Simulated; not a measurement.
# BO+ (triplet): from Hartree-Fock to the top rungs, cc-pVTZ, part 2 of 2

Gaussian basis; cc-pVTZ, core rule «outside noble gas», up to 2 orbitals frozen. The steps go on from the part before.

**10. CASSCF and NEVPT4(SD), 8 electrons in 8 orbitals**

Input file in.yaml:

```yaml
crystal:
  periodic: [false, false, false]
  atoms:
    - {symbol: B, position_ang: [0.000000, 0.000000, 0.000000]}
    - {symbol: O, position_ang: [0.000000, 0.000000, 1.200581]}
basis:
  gaussian: {orbitals: cc-pVTZ}
total_charge: 1
magnetization: {spin_polarized: false, initial_magnetization: 2}
correlation: {method: fic_nevpt4_sd, electrons: outside_noble_gas, active_space: {window: {electrons: 8, orbitals: 8}, shells: [{species: B, l: s, shell: 2}, {species: B, l: p, shell: 2}, {species: O, l: s, shell: 2}, {species: O, l: p, shell: 2}]}}
```

On the command line:

```bash
dft run in.yaml --threads 1 --pin off --events-out ev --progress --plain --max-ram 2393MiB
```

Output:

```text
Functional definition: HF
  name "HF"
  cite "Fock, Z. Phys. 61, 126 (1930) doi:10.1007/BF01340294"
  parent pbe
  exchange = exact_x
  correlation = 0
704 factors; integrals over basis functions are off by at most 1.7e-7 eV
mean field evaluation 1: about -2693.2450 eV, gradient 4.2e1 eV
mean field evaluation 2: about -2693.2453 eV, gradient 4.3e1 eV
mean field evaluation 4: about -2697.1104 eV, gradient 3.1e0 eV
mean field evaluation 8: about -2697.1682 eV, gradient 6.2e-4 eV
mean field evaluation 16: about -2697.1682 eV, gradient 4.4e-4 eV
mean field -2697.16818781 eV, -99.1191026956 hartree, gradient 3.6e-6 eV, S^2 2.000000; 2 other end points of the search recorded, 0 dependent functions left out
reference -2697.16818781 eV, -99.1191026956 hartree; 7, 5 occupied and 53, 55 virtual orbitals, 704 factors
state -2699.34897446 eV, -99.1992451270 hartree
state -2699.34897446 eV, -99.1992451270 hartree; corrected -2703.68275154 eV, -99.3585084972 hartree
Total energy: -2703.68275154 eV, -99.3585084972 hartree
Checks for a lower state left out: starts, orbital_swaps
```

It took 3.1 s on 1 thread of Arm Neoverse V2, shared host; peak memory 0.25 GiB.

From the report: 1,216 determinants; active occupations 1.99, 1.98, 1.97, 1.00, 0.99, 0.03, 0.02, 0.01.

**11. CASSCF and NEVPT2, 8 electrons in 8 orbitals**

Input file in.yaml:

```yaml
crystal:
  periodic: [false, false, false]
  atoms:
    - {symbol: B, position_ang: [0.000000, 0.000000, 0.000000]}
    - {symbol: O, position_ang: [0.000000, 0.000000, 1.200581]}
basis:
  gaussian: {orbitals: cc-pVTZ}
total_charge: 1
magnetization: {spin_polarized: false, initial_magnetization: 2}
correlation: {method: sc_nevpt2, electrons: outside_noble_gas, active_space: {window: {electrons: 8, orbitals: 8}, shells: [{species: B, l: s, shell: 2}, {species: B, l: p, shell: 2}, {species: O, l: s, shell: 2}, {species: O, l: p, shell: 2}]}}
```

Same command.

Output:

```text
Functional definition: HF
  name "HF"
  cite "Fock, Z. Phys. 61, 126 (1930) doi:10.1007/BF01340294"
  parent pbe
  exchange = exact_x
  correlation = 0
704 factors; integrals over basis functions are off by at most 1.7e-7 eV
mean field evaluation 1: about -2693.2450 eV, gradient 4.2e1 eV
mean field evaluation 2: about -2693.2453 eV, gradient 4.3e1 eV
mean field evaluation 4: about -2697.1104 eV, gradient 3.1e0 eV
mean field evaluation 8: about -2697.1682 eV, gradient 6.2e-4 eV
mean field evaluation 16: about -2697.1682 eV, gradient 4.4e-4 eV
mean field -2697.16818781 eV, -99.1191026956 hartree, gradient 3.6e-6 eV, S^2 2.000000; 2 other end points of the search recorded, 0 dependent functions left out
reference -2697.16818781 eV, -99.1191026956 hartree; 7, 5 occupied and 53, 55 virtual orbitals, 704 factors
state -2699.34897446 eV, -99.1992451270 hartree
state -2699.34897446 eV, -99.1992451270 hartree; corrected -2703.04039962 eV, -99.3349024996 hartree
Total energy: -2703.04039962 eV, -99.3349024996 hartree
Checks for a lower state left out: starts, orbital_swaps
```

It took 2.4 s on 1 thread of Arm Neoverse V2, shared host.

From the report: 1,216 determinants; active occupations 1.99, 1.98, 1.97, 1.00, 0.99, 0.03, 0.02, 0.01.

**12. How many determinants matter**

Natural occupations of the CASSCF valence state about the gap (report; correlated orbitals 1 to 8): 1.994, 1.981, 1.970, 1.000, 0.993, 0.031, 0.016, 0.015. The count of effectively unpaired electrons, Σ n²(2 − n)², is 2.01; a single determinant of this spin has 2.

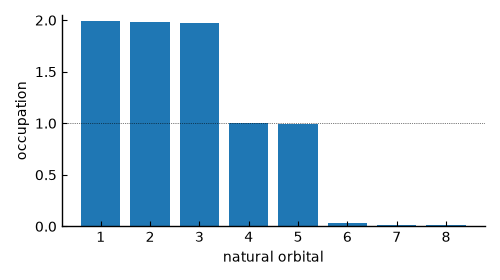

Natural occupations of the CASSCF valence state.

**13. The ladder**

The yardstick is UCCSDT(Q), where the cluster series has nearly closed. Rows without a time are mean-field rows or come out of runs for another level: lower rungs of the coupled-cluster runs, CASSCF and MRCISD of the multireference runs, or the Hartree-Fock search.

Differences are taken before rounding.

```tsv
method	energy from the lowest ROHF (meV)	from UCCSDT(Q) (meV)	time
ROHF	0.0	+6592.4	
UHF	-108.8	+6483.6	
RMP2	-5949.1	+643.3	
UMP2	-5935.5	+656.9	
CISD	-6142.5	+449.9	2.2 s
RCCSD	-6351.0	+241.4	
UCCSD	-6353.5	+238.9	
RCCSD(T)	-6564.3	+28.1	1.5 s
UCCSD(T)	-6565.3	+27.1	1.6 s
BCCD(T)	-6562.8	+29.6	1.8 s
RCCSDT	-6582.8	+9.5	
UCCSDT	-6584.2	+8.2	
RCCSDT(Q)	-6589.2	+3.2	46 s
UCCSDT(Q)	-6592.4	0	41 s
CASSCF valence	-2180.8	+4411.6	
NEVPT2 valence	-5872.2	+720.1	2.4 s
NEVPT4(SD) valence	-6514.6	+77.8	3.1 s
MRCISD valence	-6416.3	+176.0	
MRCISD+Q valence	-6562.8	+29.6	3.7 s
```

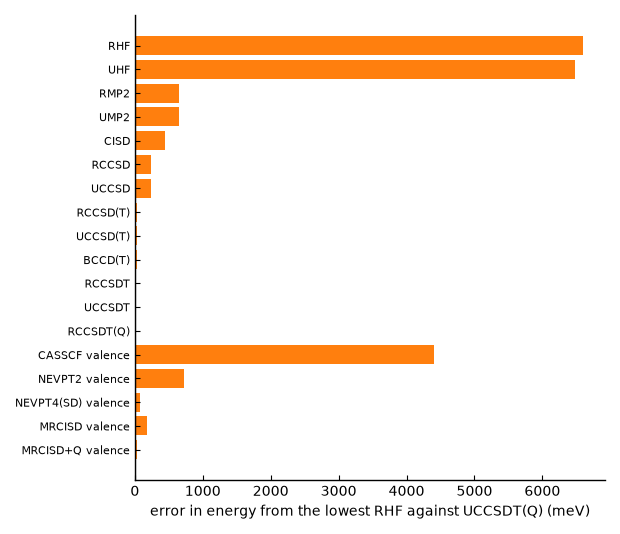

How far each level lands from UCCSDT(Q).

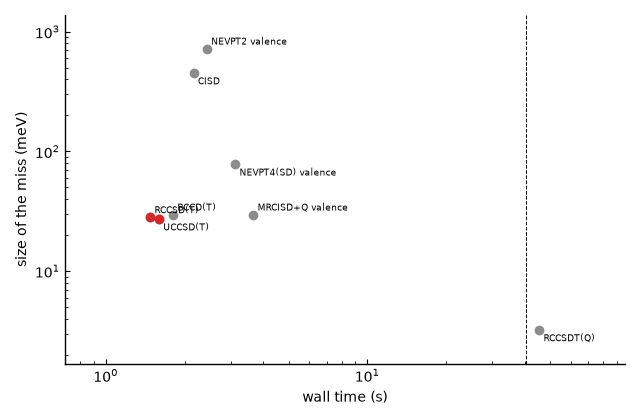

Miss against cost. Red marks the levels that no quicker level drawn beats (of those quicker than the yardstick), and the dashed line is the time of UCCSDT(Q). Times are from a shared host.

**14. Outcome**

What follows sums up all 2 parts.

| quantity | value |
| --- | --- |
| UCCSDT(Q) from the ROHF energy | -6.5924 eV |
| RMP2 from UCCSDT(Q) | +643.3 meV |
| UMP2 from UCCSDT(Q) | +656.9 meV |
| RCCSD from UCCSDT(Q) | +241.4 meV |
| RCCSD(T) from UCCSDT(Q) | +28.1 meV |
| UCCSD(T) from UCCSDT(Q) | +27.1 meV |
| RCCSDT(Q) from UCCSDT(Q) | +3.2 meV |
| NEVPT2 valence from UCCSDT(Q) | +720.1 meV |
| NEVPT4(SD) valence from UCCSDT(Q) | +77.8 meV |
| MRCISD+Q valence from UCCSDT(Q) | +29.6 meV |
| levels within 1 kcal/mol (43 meV) | RCCSD(T), UCCSD(T), BCCD(T), RCCSDT, UCCSDT, RCCSDT(Q), MRCISD+Q valence |
| T1 diagnostic | 0.020 |
| effectively unpaired electrons | 2.01 |

In words: RCCSD(T) lands +28.1 meV from the yardstick (0.4 % of the correlation energy). One determinant dominates. Of the multireference levels listed MRCISD+Q valence comes nearest in total energy (+29.6 meV), which doesn't show that its space is the better one. These misses are within one basis, not against nature; the frozen cores of restricted and unrestricted runs differ, which can shift their rows.

With open shells the CI space here admits some higher excitations, so it is larger than plain CISD.

For cost: UCCSD(T) gets within 27.1 meV in 1.6 s, where UCCSDT(Q) took 41 s; the quickest level in the cost chart, RCCSD(T), takes 1.5 s and misses by 28.1 meV.
